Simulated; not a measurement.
# How much light does one layer of MoS₂ absorb?

A sheet of MoS₂, a = 3.185 Å in the plane. Its cell was built from a single layer of MoSe₂, with all Se replaced by S. The run used PBE, for independent particles, on a mesh of 18 × 18 × 1 k-points, with Gaussian lines of 0.17 eV full width. The curve is for a free sheet in a vacuum, with light falling on it at a right angle.

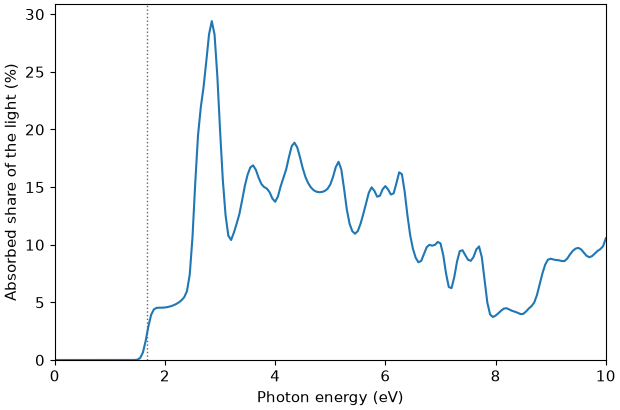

The dotted line marks the smallest vertical gap on the mesh, 1.68 eV. In the range drawn absorption is strongest at 2.9 eV, where the sheet takes up 29.4 % of the light.

The attraction between electron and hole, which binds excitons especially strongly in sheets, is left out. Local fields are left out too. PBE as a rule gives too small a gap, which the missing attraction, strong in sheets, offsets in part.

Values given without a source come from calculations.

Measured cost: 11 s on 4 threads of Intel Xeon Platinum 8375C at 2.90GHz (Ice Lake), shared host (SCF and optical response, PBE, MoS2, 3 atoms, k-mesh 10×10×1, cutoff 420 eV, dense mesh 18×18×1).
